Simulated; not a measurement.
Geometry relaxation of C2H3OS (charge −1) (part 1 of 3)

The run: geometry relaxation of C2H3OS, charge −1. Method and program: RKS PBE-D4/def2-SVPD.

Figures and captions count atoms from 1; the log counts them from 0 in places.

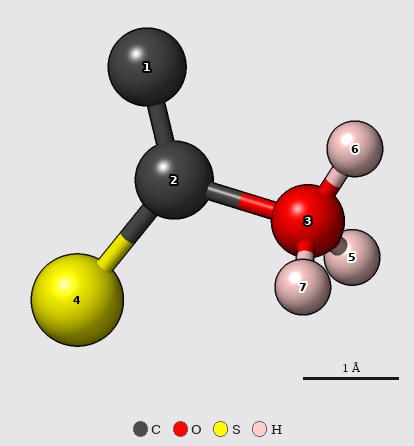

**Figure 1.** The structure as given in the input (ball-and-stick view, seen at a tilt; atoms are numbered from 1 in the order of the input). Bond lengths as drawn: C–C 1.23 Å, C–O 1.53 Å, C–S 1.73 Å and H–O 0.97 Å.

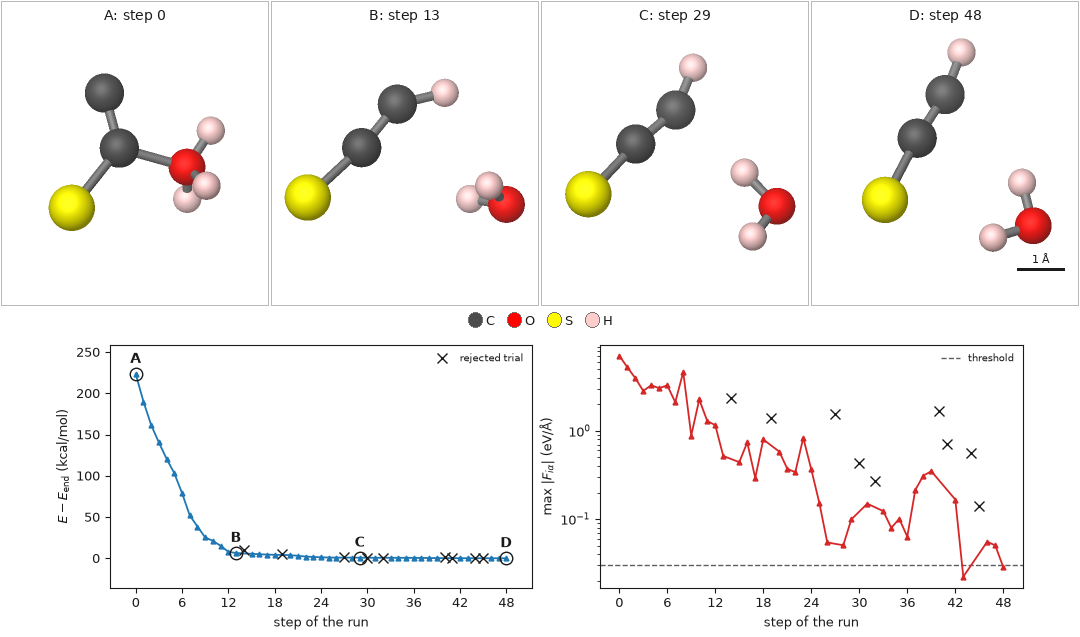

**Figure 2.** Frames of the relaxation (ball-and-stick view, seen at an oblique angle) above the curves, on which the letters mark them (the first geometry is step 0 here and step 1 in the log).

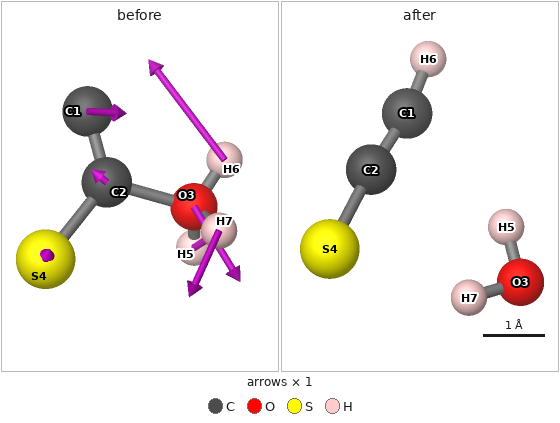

**Figure 3.** Before (left) and after (right) the relaxation, at one scale (ball-and-stick view, seen at an oblique angle). The pink arrows give the displacements, at true length. After 48 geometry steps the energy has fallen by 223.4 kcal/mol. The largest force component goes from 7.2 to 0.028 eV/Å. The line search rejected the trial steps at points 14, 19, 27, 30, 32, 40, 41, 44 and more (counted from 0) and went back. H6 moves most after the best rigid fit: 2.13 Å. Largest moves by element: H 2.13 Å, O 1.47 Å, C 0.75 Å, S 0.30 Å. Distances before and after: O3–H6 0.970 → 4.081 Å, C2–O3 1.530 → 3.103 Å, C1–H6 2.439 → 1.077 Å, C2–S4 1.725 → 1.669 Å. New bonds form: C1–H6 (2.44 → 1.08 Å). Bonds break: C2–O3 (1.53 → 3.10 Å), O3–H6 (0.97 → 4.08 Å). Among the angles that change: C1–C2–S4 127.0° → 175.4°, H5–O3–H7 107.0° → 98.4°. (Atoms are counted from 1 in the order of the input.)

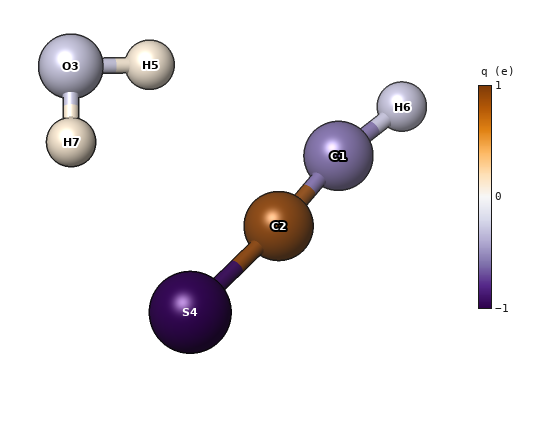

**Figure 4.** Mulliken charges, as the colour of each atom (ball-and-stick view, seen at an oblique angle; atoms are numbered from 1 in the order of the input). By element: C −0.63 to +0.97, O −0.29, S −0.96 and H −0.31 to +0.11 e.

The input that produced these results follows, with the program's output.

### Input
```yaml
crystal:
  periodic: [false, false, false]
  atoms:
    - {symbol: C, position_ang: [1.501579, -0.987144, 0.355442]}
    - {symbol: C, position_ang: [0.333580, -0.781417, 0.036422]}
    - {symbol: O, position_ang: [-0.148555, 0.670774, 0.004534]}
    - {symbol: S, position_ang: [-0.851003, -1.962953, -0.383897]}
    - {symbol: H, position_ang: [-0.872833, 0.789153, 0.638813]}
    - {symbol: H, position_ang: [0.582999, 1.268856, 0.223683]}
    - {symbol: H, position_ang: [-0.503127, 0.884143, -0.872764]}
basis:
  gaussian: {orbitals: def2-SVPD}
total_charge: -1
hamiltonian: {xc: pbe, dispersion: d4}
relax: {f_tol: 0.03, max_steps: 250}
```

Run as:
```bash
dft run in.yaml --threads 2 --pin off --events-out ev --progress --plain --max-ram 4352MiB
```

### The program's output
```
Functional definition: PBE
  name "PBE"
  cite "Perdew, Burke & Ernzerhof, Phys. Rev. Lett. 77, 3865 (1996) doi:10.1103/PhysRevLett.77.3865"
  parent pbe
  parameter kappa = 0.804
  parameter beta = 0.06672455060314922
  exchange = pbe_x(kappa = kappa, mu = beta*pi^2/3)
  correlation = pbe_c(beta = beta)
985 factors; their error is unknown
mean field evaluation 1: about -14962.0794 eV, gradient 7.3e1 eV
mean field evaluation 2: about -14717.8838 eV, gradient 2.4e2 eV
mean field evaluation 4: about -14960.8708 eV, gradient 6.8e1 eV
mean field evaluation 8: about -14980.1982 eV, gradient 1.6e-1 eV
mean field evaluation 16: about -14977.7577 eV, gradient 7.9e0 eV
mean field -14980.16124245 eV, -550.5107717421 hartree, gradient 1.8e-5 eV, S^2 0.000000; 2 other end points of the search recorded, 0 dependent functions left out
the calculation of the forces begins
reference -14980.16127940 eV, -550.5107730999 hartree; 20, 20 occupied and 94, 94 virtual orbitals, 985 factors
relax step   1: F+E_penalty+E_count = -14980.32482026 eV  Δ(F+E_penalty+E_count) = +0.000e0 eV  max|allowed force component| = 7.151e0 eV/Å  Δτ_max = 0.0000 Å  (127 SCF iters, accepted)
these checks for a lower state are left out or cut short: starts, cluster_reference, orbital_swaps, neighbouring_geometries, increment
985 factors; their error is unknown
mean field evaluation 32: about -14981.6139 eV, gradient 6.7e-5 eV
mean field -14981.61387828 eV, -550.5641551242 hartree, gradient 1.4e-5 eV, S^2 0.000000; 1 other end points of the search recorded, 0 dependent functions left out
[... from here on the field's lines of each further geometry are left out, up to the last ...]
relax step   2: F+E_penalty+E_count = -14981.77419773 eV  Δ(F+E_penalty+E_count) = -1.449e0 eV  max|allowed force component| = 5.283e0 eV/Å  Δτ_max = 0.1055 Å  (108 SCF iters, accepted)
relax step   3: F+E_penalty+E_count = -14983.00957916 eV  Δ(F+E_penalty+E_count) = -1.235e0 eV  max|allowed force component| = 3.981e0 eV/Å  Δτ_max = 0.1983 Å  (69 SCF iters, accepted)
relax step   4: F+E_penalty+E_count = -14983.92628940 eV  Δ(F+E_penalty+E_count) = -9.167e-1 eV  max|allowed force component| = 2.843e0 eV/Å  Δτ_max = 0.1947 Å  (43 SCF iters, accepted)
relax step   5: F+E_penalty+E_count = -14984.78544167 eV  Δ(F+E_penalty+E_count) = -8.592e-1 eV  max|allowed force component| = 3.293e0 eV/Å  Δτ_max = 0.1951 Å  (42 SCF iters, accepted)
relax step   6: F+E_penalty+E_count = -14985.54480455 eV  Δ(F+E_penalty+E_count) = -7.594e-1 eV  max|allowed force component| = 3.047e0 eV/Å  Δτ_max = 0.1952 Å  (41 SCF iters, accepted)
relax step   7: F+E_penalty+E_count = -14986.58684407 eV  Δ(F+E_penalty+E_count) = -1.042e0 eV  max|allowed force component| = 3.288e0 eV/Å  Δτ_max = 0.1989 Å  (40 SCF iters, accepted)
relax step   8: F+E_penalty+E_count = -14987.76250405 eV  Δ(F+E_penalty+E_count) = -1.176e0 eV  max|allowed force component| = 2.114e0 eV/Å  Δτ_max = 0.1950 Å  (39 SCF iters, accepted)
relax step   9: F+E_penalty+E_count = -14988.34711814 eV  Δ(F+E_penalty+E_count) = -5.846e-1 eV  max|allowed force component| = 4.641e0 eV/Å  Δτ_max = 0.1921 Å  (37 SCF iters, accepted)
relax step  10: F+E_penalty+E_count = -14988.91844129 eV  Δ(F+E_penalty+E_count) = -5.713e-1 eV  max|allowed force component| = 8.850e-1 eV/Å  Δτ_max = 0.1941 Å  (39 SCF iters, accepted)
relax step  11: F+E_penalty+E_count = -14989.09891772 eV  Δ(F+E_penalty+E_count) = -1.805e-1 eV  max|allowed force component| = 2.271e0 eV/Å  Δτ_max = 0.1948 Å  (39 SCF iters, accepted)
relax step  12: F+E_penalty+E_count = -14989.35819756 eV  Δ(F+E_penalty+E_count) = -2.593e-1 eV  max|allowed force component| = 1.294e0 eV/Å  Δτ_max = 0.1946 Å  (39 SCF iters, accepted)
relax step  13: F+E_penalty+E_count = -14989.67521320 eV  Δ(F+E_penalty+E_count) = -3.170e-1 eV  max|allowed force component| = 1.162e0 eV/Å  Δτ_max = 0.2000 Å  (37 SCF iters, accepted)
relax step  14: F+E_penalty+E_count = -14989.73593911 eV  Δ(F+E_penalty+E_count) = -6.073e-2 eV  max|allowed force component| = 5.197e-1 eV/Å  Δτ_max = 0.1343 Å  (38 SCF iters, accepted)
relax step  15: F+E_penalty+E_count = -14989.55275312 eV  Δ(F+E_penalty+E_count) = +1.832e-1 eV  max|allowed force component| = 2.383e0 eV/Å  Δτ_max = 0.1953 Å  (39 SCF iters, rejected (line search))
relax step  16: F+E_penalty+E_count = -14989.77968968 eV  Δ(F+E_penalty+E_count) = -4.375e-2 eV  max|allowed force component| = 4.417e-1 eV/Å  Δτ_max = 0.0976 Å  (38 SCF iters, accepted)
relax step  17: F+E_penalty+E_count = -14989.79921388 eV  Δ(F+E_penalty+E_count) = -1.952e-2 eV  max|allowed force component| = 7.401e-1 eV/Å  Δτ_max = 0.0987 Å  (31 SCF iters, accepted)
relax step  18: F+E_penalty+E_count = -14989.82107479 eV  Δ(F+E_penalty+E_count) = -2.186e-2 eV  max|allowed force component| = 2.920e-1 eV/Å  Δτ_max = 0.1500 Å  (31 SCF iters, accepted)
relax step  19: F+E_penalty+E_count = -14989.83171247 eV  Δ(F+E_penalty+E_count) = -1.064e-2 eV  max|allowed force component| = 7.990e-1 eV/Å  Δτ_max = 0.1917 Å  (38 SCF iters, accepted)
relax step  20: F+E_penalty+E_count = -14989.80491545 eV  Δ(F+E_penalty+E_count) = +2.680e-2 eV  max|allowed force component| = 1.390e0 eV/Å  Δτ_max = 0.1922 Å  (38 SCF iters, rejected (line search))
relax step  21: F+E_penalty+E_count = -14989.85020885 eV  Δ(F+E_penalty+E_count) = -1.850e-2 eV  max|allowed force component| = 5.823e-1 eV/Å  Δτ_max = 0.0953 Å  (30 SCF iters, accepted)
relax step  22: F+E_penalty+E_count = -14989.88278774 eV  Δ(F+E_penalty+E_count) = -3.258e-2 eV  max|allowed force component| = 3.725e-1 eV/Å  Δτ_max = 0.1000 Å  (38 SCF iters, accepted)
relax step  23: F+E_penalty+E_count = -14989.92350003 eV  Δ(F+E_penalty+E_count) = -4.071e-2 eV  max|allowed force component| = 3.390e-1 eV/Å  Δτ_max = 0.1500 Å  (38 SCF iters, accepted)
relax step  24: F+E_penalty+E_count = -14989.94545099 eV  Δ(F+E_penalty+E_count) = -2.195e-2 eV  max|allowed force component| = 8.343e-1 eV/Å  Δτ_max = 0.1921 Å  (40 SCF iters, accepted)
relax step  25: F+E_penalty+E_count = -14989.95892174 eV  Δ(F+E_penalty+E_count) = -1.347e-2 eV  max|allowed force component| = 3.661e-1 eV/Å  Δτ_max = 0.2000 Å  (39 SCF iters, accepted)
relax step  26: F+E_penalty+E_count = -14989.97496338 eV  Δ(F+E_penalty+E_count) = -1.604e-2 eV  max|allowed force component| = 1.537e-1 eV/Å  Δτ_max = 0.1635 Å  (41 SCF iters, accepted)
relax step  27: F+E_penalty+E_count = -14989.97970932 eV  Δ(F+E_penalty+E_count) = -4.746e-3 eV  max|allowed force component| = 5.425e-2 eV/Å  Δτ_max = 0.1052 Å  (32 SCF iters, accepted)
relax step  28: F+E_penalty+E_count = -14989.93285113 eV  Δ(F+E_penalty+E_count) = +4.686e-2 eV  max|allowed force component| = 1.551e0 eV/Å  Δτ_max = 0.1953 Å  (40 SCF iters, rejected (line search))
relax step  29: F+E_penalty+E_count = -14989.98046007 eV  Δ(F+E_penalty+E_count) = -7.508e-4 eV  max|allowed force component| = 5.045e-2 eV/Å  Δτ_max = 0.0185 Å  (34 SCF iters, accepted)
relax step  30: F+E_penalty+E_count = -14989.98387025 eV  Δ(F+E_penalty+E_count) = -3.410e-3 eV  max|allowed force component| = 9.889e-2 eV/Å  Δτ_max = 0.0975 Å  (32 SCF iters, accepted)
relax step  31: F+E_penalty+E_count = -14989.98361305 eV  Δ(F+E_penalty+E_count) = +2.572e-4 eV  max|allowed force component| = 4.367e-1 eV/Å  Δτ_max = 0.1463 Å  (39 SCF iters, rejected (line search))
relax step  32: F+E_penalty+E_count = -14989.98599777 eV  Δ(F+E_penalty+E_count) = -2.128e-3 eV  max|allowed force component| = 1.494e-1 eV/Å  Δτ_max = 0.0711 Å  (32 SCF iters, accepted)
relax step  33: F+E_penalty+E_count = -14989.98385573 eV  Δ(F+E_penalty+E_count) = +2.142e-3 eV  max|allowed force component| = 2.694e-1 eV/Å  Δτ_max = 0.0736 Å  (32 SCF iters, rejected (line search))
relax step  34: F+E_penalty+E_count = -14989.98758280 eV  Δ(F+E_penalty+E_count) = -1.585e-3 eV  max|allowed force component| = 1.231e-1 eV/Å  Δτ_max = 0.0367 Å  (33 SCF iters, accepted)
relax step  35: F+E_penalty+E_count = -14989.98897090 eV  Δ(F+E_penalty+E_count) = -1.388e-3 eV  max|allowed force component| = 7.949e-2 eV/Å  Δτ_max = 0.0370 Å  (32 SCF iters, accepted)
relax step  36: F+E_penalty+E_count = -14989.99073332 eV  Δ(F+E_penalty+E_count) = -1.762e-3 eV  max|allowed force component| = 1.006e-1 eV/Å  Δτ_max = 0.0546 Å  (33 SCF iters, accepted)
relax step  37: F+E_penalty+E_count = -14989.99224497 eV  Δ(F+E_penalty+E_count) = -1.512e-3 eV  max|allowed force component| = 6.313e-2 eV/Å  Δτ_max = 0.0296 Å  (31 SCF iters, accepted)
relax step  38: F+E_penalty+E_count = -14989.99688694 eV  Δ(F+E_penalty+E_count) = -4.642e-3 eV  max|allowed force component| = 2.134e-1 eV/Å  Δτ_max = 0.1243 Å  (30 SCF iters, accepted)
relax step  39: F+E_penalty+E_count = -14989.99854944 eV  Δ(F+E_penalty+E_count) = -1.663e-3 eV  max|allowed force component| = 3.099e-1 eV/Å  Δτ_max = 0.1855 Å  (37 SCF iters, accepted)
relax step  40: F+E_penalty+E_count = -14990.00408030 eV  Δ(F+E_penalty+E_count) = -5.531e-3 eV  max|allowed force component| = 3.488e-1 eV/Å  Δτ_max = 0.0781 Å  (31 SCF iters, accepted)
relax step  41: F+E_penalty+E_count = -14989.93227646 eV  Δ(F+E_penalty+E_count) = +7.180e-2 eV  max|allowed force component| = 1.699e0 eV/Å  Δτ_max = 0.1473 Å  (37 SCF iters, rejected (line search))
relax step  42: F+E_penalty+E_count = -14989.99763008 eV  Δ(F+E_penalty+E_count) = +6.450e-3 eV  max|allowed force component| = 7.146e-1 eV/Å  Δτ_max = 0.0707 Å  (31 SCF iters, rejected (line search))
relax step  43: F+E_penalty+E_count = -14990.00853930 eV  Δ(F+E_penalty+E_count) = -4.459e-3 eV  max|allowed force component| = 1.664e-1 eV/Å  Δτ_max = 0.0353 Å  (31 SCF iters, accepted)
relax step  44: F+E_penalty+E_count = -14990.01127081 eV  Δ(F+E_penalty+E_count) = -2.732e-3 eV  max|allowed force component| = 2.221e-2 eV/Å  Δτ_max = 0.0651 Å  (30 SCF iters, accepted)
relax step  45: F+E_penalty+E_count = -14989.99853078 eV  Δ(F+E_penalty+E_count) = +1.274e-2 eV  max|allowed force component| = 5.673e-1 eV/Å  Δτ_max = 0.1469 Å  (38 SCF iters, rejected (line search))
relax step  46: F+E_penalty+E_count = -14990.01038212 eV  Δ(F+E_penalty+E_count) = +8.887e-4 eV  max|allowed force component| = 1.402e-1 eV/Å  Δτ_max = 0.0716 Å  (30 SCF iters, rejected (line search))
relax step  47: F+E_penalty+E_count = -14990.01151138 eV  Δ(F+E_penalty+E_count) = -2.406e-4 eV  max|allowed force component| = 5.543e-2 eV/Å  Δτ_max = 0.0343 Å  (32 SCF iters, accepted)
relax step  48: F+E_penalty+E_count = -14990.01157103 eV  Δ(F+E_penalty+E_count) = -5.965e-5 eV  max|allowed force component| = 5.013e-2 eV/Å  Δτ_max = 0.0060 Å  (32 SCF iters, accepted)
the calculation of the forces begins
reference -14989.87507460 eV, -550.8677484892 hartree; 20, 20 occupied and 94, 94 virtual orbitals, 985 factors
```

Time and hardware: a run of the calculation behind this (7 atoms in its input) took 1.7 min of wall time on 2 threads of Intel Xeon Platinum 8259CL. The host was shared, so the time is rough. The program was a development build.
